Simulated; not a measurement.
## Geometry relaxation of Na$_{2}$S

The run: geometry relaxation of Na$_{2}$S (P6₃/mmc, 6 atoms in the cell). Method and program: DFT LDA, scalar-relativistic, plane waves, PAW, no spin polarisation.

The structure derives from an entry of the Crystallography Open Database. It belongs to a series of runs on one base structure; here: volume 18.726 Å³/atom.

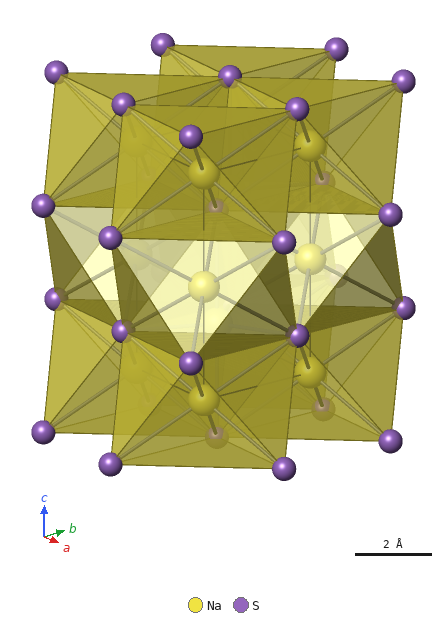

The starting structure (polyhedral view of the cell of the calculation, seen slightly off an axis; polyhedra are completed across the faces of the cell). An atom can appear more than once, as a periodic image.

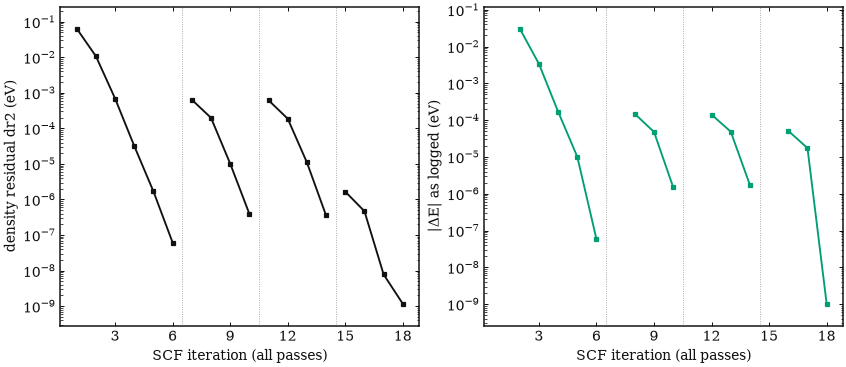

Convergence of the self-consistent field: density residual dr2 and size of the energy change against the SCF iteration. The dotted lines part the SCF passes of the relaxation: geometry steps, rejected trials and re-solves on a re-selected basis. The passes take 6, 4, 4 and 4 iterations.

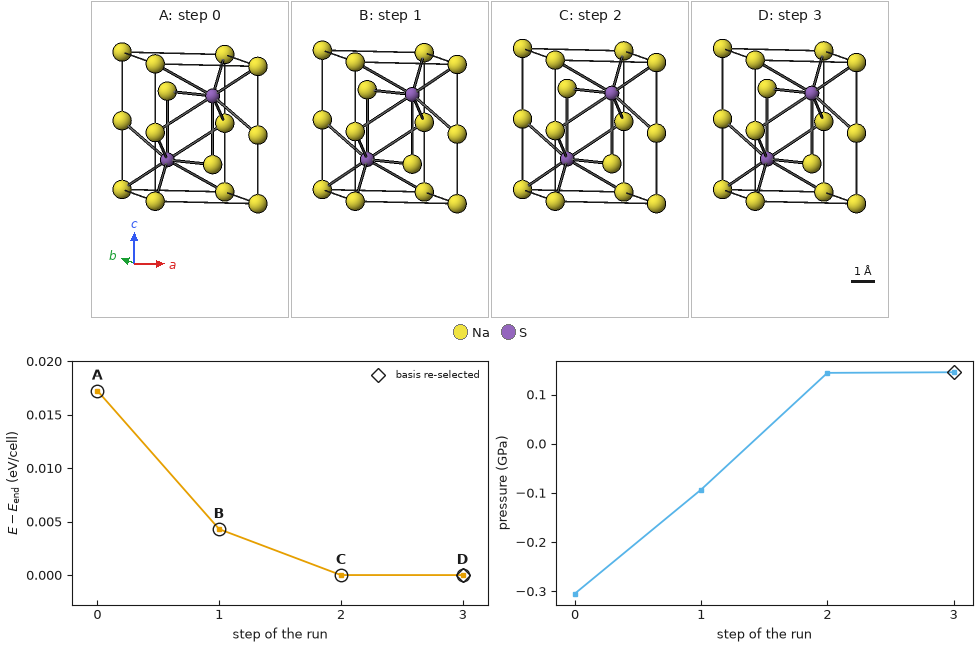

Frames of the relaxation (ball-and-stick view of the cell of the calculation, seen slightly off an axis) above the curves, on which the letters mark them (the first geometry is step 0 here and step 1 in the log).

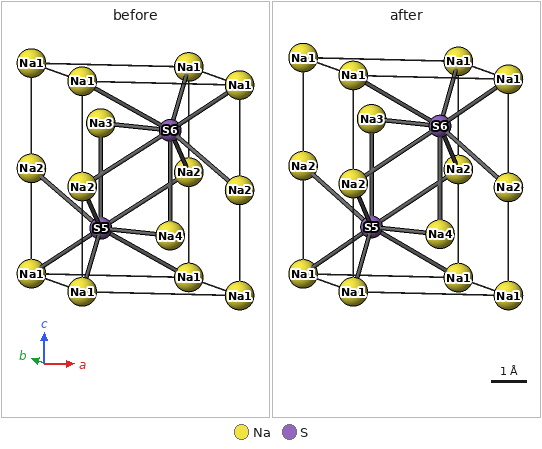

Before (left) and after (right) the relaxation, at one scale (ball-and-stick view of the cell of the calculation, seen slightly off an axis). The energy falls by 17.2 meV per cell of the calculation in 2 geometry steps. All forces vanish by symmetry, so only the cell relaxes. Pressure: −0.30 GPa at the start and 0.15 GPa at the end. The atoms keep their places relative to the cell (all moves are under 0.005 Å). The drawn cell changes at constant volume: a = b 4.614 → 4.552 Å (−1.3 %), c 6.093 → 6.260 Å (+2.7 %). Distances before and after: Na3–S5 3.046 → 3.130 Å, Na3–S6 2.664 → 2.628 Å, Na1–S5 3.069 → 3.059 Å. The space group stays P6_3/mmc (No. 194). A last SCF at the same geometry on a re-selected plane-wave basis shifts the energy by next to nothing (0.0 meV per cell of the calculation). (Atoms are counted from 1 in the order of the input.)

These pictures come from the run below.

## The input
```yaml
crystal:
  lattice:
    - [4.6143803019, 0.0, 0.0]
    - [-2.307190151, 3.9961705642, 0.0]
    - [0.0, 0.0, 6.0929665027]
  atoms:
    - { symbol: Na, position: [0.0, 0.0, 0.0] }
    - { symbol: Na, position: [0.0, 0.0, 0.5] }
    - { symbol: Na, position: [0.3333333333, 0.6666666667, 0.75] }
    - { symbol: Na, position: [0.6666666667, 0.3333333333, 0.25] }
    - { symbol: S, position: [0.3333333333, 0.6666666667, 0.25] }
    - { symbol: S, position: [0.6666666667, 0.3333333333, 0.75] }
basis:
  ecutwfc: 420
  ecutrho_ratio: 4
kpoints:
  mp_grid: { grid: [6, 6, 4] }
hamiltonian:
  xc: lda
scf:
  occupations: { method: gaussian, width: 0.05 }
output:
  forces: true
  stress: true
  eigenvalues: true
relax:
  f_tol: 0.04
  max_steps: 40
  cell: { stress_tol: 0.4, fix: [volume] }
```

Command:
```bash
dft run input.yaml --threads 4 --pin off --max-ram 8192MiB --backend cpu --events-out ev --progress --plain --runs-dir out
```

## The program's output
```
Engine: dft, aarch64-unknown-linux-gnu
Pseudopotentials: kind: paw
Pseudopotential: Na, paw, valence charge 9, recommended cutoff 420 eV (normal), Na.paw
Pseudopotential: S, paw, valence charge 6, recommended cutoff 420 eV (normal), S.paw
Functional definition: SPW92
  exchange = slater_x
  correlation = pw_c
Crystal: 6 atoms, lattice volume = 112.353 Å³
Basis set: ecut = 420 eV, 2211 PW (Γ)
Bands: 30, of which v1, the nominal top of the filled ones, is band 24 counted from 1 (23 counted from 0)
Symmetry: 24 space group operations
Space group: P63/mmc (ITA 194), of the structure as read, at distance tolerance 4.8e-5 Å
k-points: 21 of 144
Non-local potential: Na, projectors of the file, l = 0: 3, l = 1: 2, l = 2: 1
Non-local potential: S, projectors of the file, l = 0: 2, l = 1: 2, l = 2: 2
PAW form: soft (Blöchl's): semilocal exchange-correlation on the pseudo side does not see the compensation charge
PAW frozen core: Na, regenerated for the run's functional, and the local potential with it (the file was generated under x = pbe(κ = 0.804, μ = 0.2195149727645171), c = pbe(β = 0.06672455060314922))
PAW frozen core: S, regenerated for the run's functional, and the local potential with it (the file was generated under x = pbe(κ = 0.804, μ = 0.2195149727645171), c = pbe(β = 0.06672455060314922))
PAW one-centre angular grid: Na, 110 points (default); XC on 64 Gauss nodes
PAW one-centre angular grid: S, 110 points (default); XC on 64 Gauss nodes
Initial density: superposition of atomic densities (neutral atoms: chi_scale 0, normalization atom), corrected by the library's trained network
Initial wavefunctions: pseudopotential atomic-orbital guess
Functional: x = slater, c = lda
SCF iter   1: F=—  HF=-7611.665430 eV  |F-HF|=—  |Δ(HF+E_count)|=         —  Δρ=8.44e-3  dr2=6.40e-2  ethr=1.77e-3  ⟨swp⟩=6.4  Hψ=2619  notcnv=0  defer=1
preconditioner: auto → Resta (q_TF=auto, 2.368 Å⁻¹)  ε∞=3.3  [insulator: Δε(μ)=1.532 eV  Ē_g=9.248 eV  σ=0.050 eV  W_gap=1.00  n_scr=22 (ndim 8)  ℏωp=14.0 eV  f_vac=0.000  D(μ)=0.00/eV (n_scr^D=0)  ε∞_Penn≈3.3]
SCF iter   2: F=—  HF=-7611.634718 eV  |F-HF|=—  |Δ(HF+E_count)|=   3.07e-2  Δρ=3.05e-3  dr2=1.07e-2  ethr=1.33e-4  ⟨swp⟩=2.7  Hψ=1346  notcnv=0  defer=32
SCF iter   3: F=—  HF=-7611.631334 eV  |F-HF|=—  |Δ(HF+E_count)|=   3.38e-3  Δρ=8.34e-4  dr2=6.91e-4  ethr=2.23e-5  ⟨swp⟩=3.0  Hψ=1099  notcnv=0  defer=32
SCF iter   4: F=—  HF=-7611.631163 eV  |F-HF|=—  |Δ(HF+E_count)|=   1.70e-4  Δρ=1.15e-4  dr2=3.18e-5  ethr=1.44e-6  ⟨swp⟩=1.0  Hψ=595  notcnv=0  defer=32
SCF iter   5: F=—  HF=-7611.631153 eV  |F-HF|=—  |Δ(HF+E_count)|=   1.01e-5  Δρ=4.31e-5  dr2=1.68e-6  ethr=6.63e-8  ⟨swp⟩=2.0  Hψ=745  notcnv=0  defer=32
SCF iter   6: F=-7611.631153 eV  HF=-7611.631153 eV  |F-HF|=3.75e-8  |Δ(HF+E_count)|=   5.80e-8  Δρ=6.82e-6  dr2=6.11e-8  ethr=2.08e-10  ⟨swp⟩=7.1  Hψ=2869  notcnv=0
SCF 1 converged in 6 iterations: F = -7611.631153 eV  dr2 = 6.11e-8
  greatest PAW one-centre occupation: 0.999 electrons in one spin orbital (limit 2), on the Na atom at site 3 (counted from 0), in its partial waves of l = 0
relax step   1: F+E_penalty+E_count = -7611.63115324 eV  Δ(F+E_penalty+E_count) = +0.000e0 eV  max|allowed force component| = 2.776e-17 eV/Å  Δτ_max = 0.0000 Å  P = -0.304 GPa  Ω = 112.353 Å³  fix = [volume]  reactions: volume -0.304 GPa  (6 SCF iters, dr2 threshold 1.00e-7 eV, accepted)
Initial density: handed on by an earlier stage of this run
Initial wavefunctions: those handed on with the density
iter 1 solved again at ethr=1.26e-6 eV; its pass at ethr=3.10e-3 eV (dr2=6.07e-4 eV) is discarded
SCF iter   1: F=—  HF=-7611.644298 eV  |F-HF|=—  |Δ(HF+E_count)|=         —  Δρ=6.57e-4  dr2=6.40e-4  ethr=1.26e-6  ⟨swp⟩=2.0  Hψ=3301  notcnv=0
preconditioner: auto → Resta (q_TF=auto, 2.368 Å⁻¹)  ε∞=3.3  [insulator: Δε(μ)=1.690 eV  Ē_g=9.342 eV  σ=0.050 eV  W_gap=1.00  n_scr=22 (ndim 8)  ℏωp=14.0 eV  f_vac=0.000  D(μ)=0.00/eV (n_scr^D=0)  ε∞_Penn≈3.3]
SCF iter   2: F=—  HF=-7611.644150 eV  |F-HF|=—  |Δ(HF+E_count)|=   1.48e-4  Δρ=3.56e-4  dr2=1.98e-4  ethr=1.26e-6  ⟨swp⟩=1.8  Hψ=657  notcnv=0
SCF iter   3: F=—  HF=-7611.644102 eV  |F-HF|=—  |Δ(HF+E_count)|=   4.77e-5  Δρ=7.39e-5  dr2=1.02e-5  ethr=4.12e-7  ⟨swp⟩=2.0  Hψ=797  notcnv=0
SCF iter   4: F=-7611.644100 eV  HF=-7611.644100 eV  |F-HF|=7.39e-8  |Δ(HF+E_count)|=   1.50e-6  Δρ=1.90e-5  dr2=3.94e-7  ethr=1.25e-9  ⟨swp⟩=3.9  Hψ=2726  notcnv=0
SCF 2 converged in 4 iterations: F = -7611.644100 eV  dr2 = 3.94e-7
relax step   2: F+E_penalty+E_count = -7611.64410041 eV  Δ(F+E_penalty+E_count) = -1.295e-2 eV  max|allowed force component| = 4.086e-17 eV/Å  Δτ_max = 0.0000 Å  P = -0.093 GPa  Ω = 112.353 Å³  energy of the carried Pulay correction = +2.203e-6 eV  fix = [volume]  reactions: volume -0.093 GPa  (4 SCF iters, dr2 threshold 6.00e-7 eV, accepted)
Basis set: ecut = 420 eV, 2223 PW (Γ)
iter 1 solved again at ethr=1.21e-6 eV; its pass at ethr=3.10e-3 eV (dr2=5.82e-4 eV) is discarded
SCF iter   1: F=—  HF=-7611.648589 eV  |F-HF|=—  |Δ(HF+E_count)|=         —  Δρ=6.30e-4  dr2=6.18e-4  ethr=1.21e-6  ⟨swp⟩=2.0  Hψ=3294  notcnv=0
preconditioner: auto → Resta (q_TF=auto, 2.368 Å⁻¹)  ε∞=3.2  [insulator: Δε(μ)=1.746 eV  Ē_g=9.358 eV  σ=0.050 eV  W_gap=1.00  n_scr=22 (ndim 8)  ℏωp=14.0 eV  f_vac=0.000  D(μ)=0.00/eV (n_scr^D=0)  ε∞_Penn≈3.2]
SCF iter   2: F=—  HF=-7611.648448 eV  |F-HF|=—  |Δ(HF+E_count)|=   1.41e-4  Δρ=3.39e-4  dr2=1.87e-4  ethr=1.21e-6  ⟨swp⟩=2.0  Hψ=670  notcnv=0
SCF iter   3: F=—  HF=-7611.648400 eV  |F-HF|=—  |Δ(HF+E_count)|=   4.86e-5  Δρ=7.48e-5  dr2=1.10e-5  ethr=3.90e-7  ⟨swp⟩=2.0  Hψ=791  notcnv=0
SCF iter   4: F=-7611.648398 eV  HF=-7611.648398 eV  |F-HF|=7.42e-8  |Δ(HF+E_count)|=   1.72e-6  Δρ=1.80e-5  dr2=3.54e-7  ethr=1.25e-9  ⟨swp⟩=3.8  Hψ=2696  notcnv=0
SCF 3 converged in 4 iterations: F = -7611.648398 eV  dr2 = 3.54e-7
relax step   3: F+E_penalty+E_count = -7611.64839800 eV  Δ(F+E_penalty+E_count) = -4.298e-3 eV  max|allowed force component| = 3.161e-17 eV/Å  Δτ_max = 0.0000 Å  P = +0.144 GPa  Ω = 112.353 Å³  energy of the carried Pulay correction = +4.361e-6 eV  fix = [volume]  reactions: volume +0.144 GPa  (4 SCF iters, dr2 threshold 6.00e-7 eV, accepted)
Initial wavefunctions: pseudopotential atomic-orbital guess (no wavefunctions were taken with the density)
iter 1 solved again at ethr=1.67e-7 eV; its pass at ethr=3.10e-3 eV (dr2=8.01e-5 eV) is discarded
SCF iter   1: F=—  HF=-7611.648332 eV  |F-HF|=—  |Δ(HF+E_count)|=         —  Δρ=2.34e-4  dr2=1.66e-6  ethr=1.67e-7  ⟨swp⟩=3.0  Hψ=3981  notcnv=0
preconditioner: auto → Resta (q_TF=auto, 2.368 Å⁻¹)  ε∞=3.2  [insulator: Δε(μ)=1.748 eV  Ē_g=9.354 eV  σ=0.050 eV  W_gap=1.00  n_scr=22 (ndim 8)  ℏωp=14.0 eV  f_vac=0.000  D(μ)=0.00/eV (n_scr^D=0)  ε∞_Penn≈3.2]
SCF iter   2: F=—  HF=-7611.648383 eV  |F-HF|=—  |Δ(HF+E_count)|=   5.12e-5  Δρ=1.18e-4  dr2=4.66e-7  ethr=3.46e-9  ⟨swp⟩=1.2  Hψ=636  notcnv=0
SCF iter   3: F=—  HF=-7611.648400 eV  |F-HF|=—  |Δ(HF+E_count)|=   1.74e-5  Δρ=2.15e-6  dr2=7.76e-9  ethr=9.71e-10  ⟨swp⟩=1.0  Hψ=630  notcnv=0
SCF iter   4: F=-7611.648400 eV  HF=-7611.648400 eV  |F-HF|=3.73e-10  |Δ(HF+E_count)|=   1.02e-9  Δρ=1.23e-6  dr2=1.16e-9  ethr=8.00e-12  ⟨swp⟩=4.6  Hψ=2181  notcnv=0
SCF 4 converged in 4 iterations: F = -7611.648400 eV  dr2 = 1.16e-9
relax step   4: F+E_penalty+E_count = -7611.64840019 eV  Δ(F+E_penalty+E_count) = -2.193e-6 eV  max|allowed force component| = 3.007e-17 eV/Å  Δτ_max = 0.0000 Å  P = +0.145 GPa  Ω = 112.353 Å³  fix = [volume]  reactions: volume +0.145 GPa  stress off target by 2.19e-2 GPa on what of the cell is left free  SCF on the basis re-selected at this cell (its energy is not comparable with the rows above)  (4 SCF iters)
basis re-selected at this cell: Δ(F+E_penalty+E_count) = -2.193e-6 eV, ΔP = +0.001 GPa vs the last step (what re-selecting the basis moved, of the pressure what is left beyond the Pulay correction that the steps carried, after the strain that the cell walked since its last selection, with what the two solves' SCF thresholds leave and, on support functions, any second-order correction that the steps lacked; it is no measure of the basis error at this ecutwfc). This SCF's stress stands 2.19e-2 GPa from its target on what of the cell is left free (relax.cell.stress_tol is 4.00e-1 GPa) and its largest allowed force component is 3.01e-17 eV/Å (relax.f_tol is 4.00e-2 eV/Å): within both
SCF converged after 4 iterations
Free energy (F): -7611.648400 eV
Harris-Foulkes:  -7611.648400 eV  (|F-HF|=3.73e-10)
Internal energy: -7611.648400 eV  (E = F + TS)
E sigma→0 (E₀):  -7611.648400 eV
Fermi energy:    5.184674 eV
--- Per-component energies (eV) ---
  E_band       = -818.006802
  E_kinetic    = 700.958515
  E_local      = -5157.857286  (includes V_loc(G=0)·N_el)
  E_nonlocal   = 525.796715
  E_hartree    = 1831.489378
  E_xc         = -348.252217
  E_vxc        = -378.170819  (∫ρ·V_xc dr)
  E_paw        = -2116.009378  (= ΣΔE_a)
  E_vpaw       = -171.713189  (= ΣTr[D̂ρ^β])
  E_aug_tail   = -0.000033  (compensation charges beyond the density's cutoff)
  E_ewald      = -3048.644050
  E_core_change = 0.869955  (= ΣΔE_core)
  E_smearing   = -0.000000  (= −TS)
  E_closure    = -0.000000  (closes the sum)
  Σ components = -7611.648400   (vs F -7611.648400, Δ=0.00e0)
--- Forces (eV/Å), atoms counted from 1 ---
  atom   1  Na    -0.00000000    -0.00000000     0.00000000
  atom   2  Na    -0.00000000     0.00000000     0.00000000
  atom   3  Na    -0.00000000    -0.00000000     0.00000000
  atom   4  Na     0.00000000     0.00000000    -0.00000000
  atom   5  S      0.00000000     0.00000000    -0.00000000
  atom   6  S     -0.00000000    -0.00000000     0.00000000
  max |Σ_I F_I| component: 1.39e-17 eV/Å
--- Stress (GPa, compression-positive) ---
        0.134319      -0.000000       0.000000
        0.000000       0.134319       0.000000
        0.000000       0.000000       0.167103
  P = ⅓ Tr σ = 0.1452 GPa (1.452 kbar)
--- Band table (eV; the first three rows and the last of 21) ---
  k-point 0: bands = ["-46.7445", "-46.7368", "-45.9977", "-45.9973", "-19.3487", "-19.2457", "-19.2457", "-19.2400", "-19.2280", "-19.2280", "-18.5375", "-18.5375", "-18.5284", "-18.5284", "-18.5247", "-18.5068", "-6.9267", "-6.3083", "1.5670", "2.9920", "2.9920", "3.4686", "3.4686", "4.3107", "6.0587", "7.8951", "10.3828", "10.3828", "11.1981", "11.1981"]
  k-point 1: bands = ["-46.7434", "-46.7380", "-45.9976", "-45.9974", "-19.3329", "-19.2560", "-19.2432", "-19.2432", "-19.2306", "-19.2306", "-18.5362", "-18.5362", "-18.5297", "-18.5297", "-18.5223", "-18.5096", "-6.8417", "-6.4051", "1.8255", "3.0578", "3.0578", "3.3948", "3.3948", "3.5769", "6.7777", "7.9325", "10.1895", "10.1895", "10.7468", "10.7468"]
  k-point 2: bands = ["-46.7407", "-46.7407", "-45.9975", "-45.9975", "-19.2945", "-19.2945", "-19.2369", "-19.2369", "-19.2369", "-19.2369", "-18.5329", "-18.5329", "-18.5329", "-18.5329", "-18.5162", "-18.5162", "-6.6293", "-6.6293", "2.5497", "2.5497", "3.2222", "3.2222", "3.2222", "3.2222", "7.6604", "7.6604", "10.2502", "10.2502", "10.2502", "10.2502"]
  k-point 20: bands = ["-46.7405", "-46.7405", "-45.9975", "-45.9975", "-19.2961", "-19.2961", "-19.2465", "-19.2465", "-19.2376", "-19.2376", "-18.5390", "-18.5390", "-18.5361", "-18.5361", "-18.5124", "-18.5124", "-6.3741", "-6.3741", "1.7158", "1.7158", "2.0981", "2.0981", "3.7493", "3.7493", "9.2830", "9.2830", "9.4693", "9.4693", "11.5772", "11.5772"]
--- Relaxed structure (3 steps of the walk, 3 accepted, 1 SCFs on fresh bases) ---
  F+E_penalty+E_count = -7611.64840019 eV   max|allowed force component| = 3.007e-17 eV/Å   (the final SCF, on the basis selected at the relaxed cell)
  cell:  # Å, volume = 112.3534 Å³
    - [4.5523812902080145, 2.8479592115459348e-11, 0.0]
    - [-2.276190645128671, 3.9424778450188795, 0.0]
    - [0.0, 0.0, 6.260057185650139]
  atoms:
    - { symbol: Na, position: [2.2927641721078706e-34, 2.6105293465129286e-35, -2.4145816075702576e-36] }
    - { symbol: Na, position: [2.3020837943081483e-34, 1.4056696480452306e-35, 0.5000000000000001] }
    - { symbol: Na, position: [0.3333333333333333, 0.6666666666666667, 0.7500000000000002] }
    - { symbol: Na, position: [0.6666666666666666, 0.33333333333333337, 0.25000000000000006] }
    - { symbol: S, position: [0.3333333333333333, 0.6666666666666667, 0.25000000000000006] }
    - { symbol: S, position: [0.6666666666666666, 0.33333333333333337, 0.7500000000000002] }
```

## Trajectory as extended XYZ (Å, eV, eV/Å), 4 frames, from step=1 to step=4
```
6
Lattice="4.6144 0.0000 0.0000 -2.3072 3.9962 0.0000 0.0000 0.0000 6.0930" Properties=species:S:1:pos:R:3:forces:R:3 step=1 energy=-7611.63115 pressure_GPa=-0.30
Na    0.0000    0.0000    0.0000    0.0000   0.0000   0.0000
Na    0.0000    0.0000    3.0465    0.0000   0.0000   0.0000
Na    0.0000    2.6641    4.5697    0.0000   0.0000   0.0000
Na    2.3072    1.3321    1.5232    0.0000   0.0000   0.0000
S     0.0000    2.6641    1.5232    0.0000   0.0000   0.0000
S     2.3072    1.3321    4.5697    0.0000   0.0000   0.0000
6
Lattice="4.5827 0.0000 0.0000 -2.2914 3.9688 0.0000 0.0000 0.0000 6.1774" Properties=species:S:1:pos:R:3:forces:R:3 step=2 energy=-7611.64410 pressure_GPa=-0.09
Na    0.0000    0.0000    0.0000    0.0000   0.0000   0.0000
Na    0.0000    0.0000    3.0887    0.0000   0.0000   0.0000
Na    0.0000    2.6459    4.6330    0.0000   0.0000   0.0000
Na    2.2914    1.3229    1.5443    0.0000   0.0000   0.0000
S     0.0000    2.6459    1.5443    0.0000   0.0000   0.0000
S     2.2914    1.3229    4.6330    0.0000   0.0000   0.0000
6
Lattice="4.5524 0.0000 0.0000 -2.2762 3.9425 0.0000 0.0000 0.0000 6.2601" Properties=species:S:1:pos:R:3:forces:R:3 step=3 energy=-7611.64840 pressure_GPa=0.14
Na    0.0000    0.0000    0.0000    0.0000   0.0000   0.0000
Na    0.0000    0.0000    3.1300    0.0000   0.0000   0.0000
Na    0.0000    2.6283    4.6950    0.0000   0.0000   0.0000
Na    2.2762    1.3142    1.5650    0.0000   0.0000   0.0000
S     0.0000    2.6283    1.5650    0.0000   0.0000   0.0000
S     2.2762    1.3142    4.6950    0.0000   0.0000   0.0000
6
Lattice="4.5524 0.0000 0.0000 -2.2762 3.9425 0.0000 0.0000 0.0000 6.2601" Properties=species:S:1:pos:R:3:forces:R:3 step=4 energy=-7611.64840 pressure_GPa=0.15
Na    0.0000    0.0000    0.0000    0.0000   0.0000   0.0000
Na    0.0000    0.0000    3.1300    0.0000   0.0000   0.0000
Na    0.0000    2.6283    4.6950    0.0000   0.0000   0.0000
Na    2.2762    1.3142    1.5650    0.0000   0.0000   0.0000
S     0.0000    2.6283    1.5650    0.0000   0.0000   0.0000
S     2.2762    1.3142    4.6950    0.0000   0.0000   0.0000
```

## Key numbers

| quantity | value |
| --- | --- |
| outcome | converged |
| space group (tolerance 0.01 Å) | P6₃/mmc (194) |
| electrons treated | 48 |
| free energy | −7611.6484 eV |
| Fermi energy | 5.185 eV |
| gap on the k-point mesh | 1.75 eV |
| pressure | 0.15 GPa |
| final volume | 112.35 Å³ |
| largest force (length of the vector) at the end | under 0.001 eV/Å |
| final cell | a = 4.552 Å, b = 4.552 Å, c = 6.260 Å, α = 90.00°, β = 90.00°, γ = 120.00° |
| hardware | 4 threads of Arm Neoverse V1, 24 GiB of memory available, shared host |
| wall time | 4.3 s (CPU time 15 s) |
| peak memory | 0.39 GiB |
